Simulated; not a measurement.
# Band structure of MgS

MgS (space group P6₃mc, No. 186), with a = 3.985 Å and c = 6.359 Å. These bands were taken from an LDA calculation by the program (a plane-wave cutoff of 420 eV and 6 × 6 × 4 k-points). Dots are the computed points. Zero is the top of the valence band.

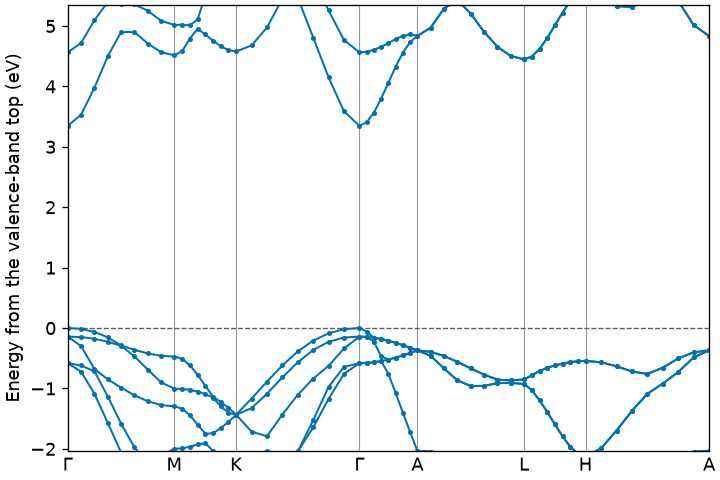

Both band edges lie at Γ on this path. The smallest gap on the path, 3.35 eV, is a vertical one to within 0.01 eV. Gaps from LDA tend to fall short of measured ones, often by a third or more. MgS normally takes another structure (Fm3̄m).

Wall times of the underlying runs (LDA, MgS, 4 atoms, k-mesh 6×6×4, cutoff 420 eV), all on 2 threads of Arm Neoverse V1, shared host:

| run | dense mesh | wall time |
| --- | --- | --- |
| cell relaxation | – | 6.9 s |
| SCF, dense-mesh levels and bands, from a saved state | 18×18×10 | 24 s |
